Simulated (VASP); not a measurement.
# How the atoms sit in InPt₃

InPt₃ (space group Pm3̄m, No. 221), a = 3.992 Å. This is the relaxed structure, by PBEsol in VASP.

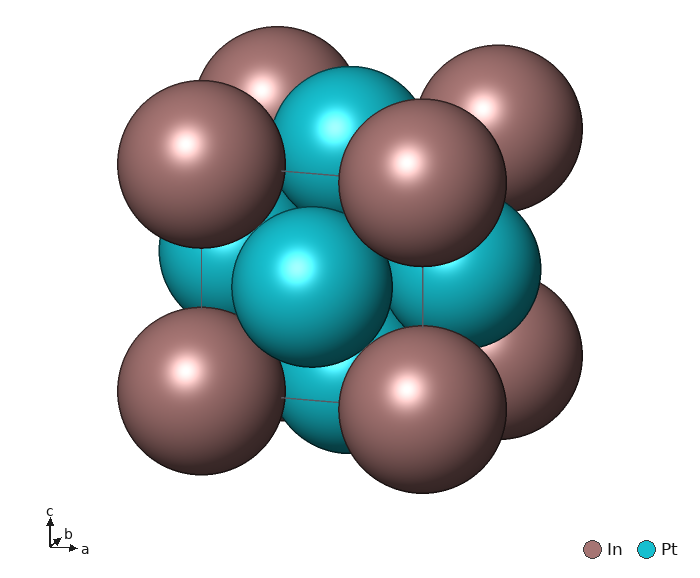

Balls are drawn so that nearest neighbours touch.

Each In has twelve Pt neighbours, 2.82 Å away, at the corners of a regular cuboctahedron. Each Pt has eight Pt and four In neighbours, 2.82 Å away, at the corners of a regular cuboctahedron.

The conventional cell holds 1 formula unit in 63.6 Å³, which makes a density of 18.27 g/cm³.

Measured cost: 64 s on 4 MPI ranks of Intel Xeon Platinum 8259CL at 2.50GHz (Skylake/Cascade Lake), shared host (VASP, cell relaxation, PBEsol, InPt3, 4 atoms, k-mesh 12×12×12, cutoff 520 eV).
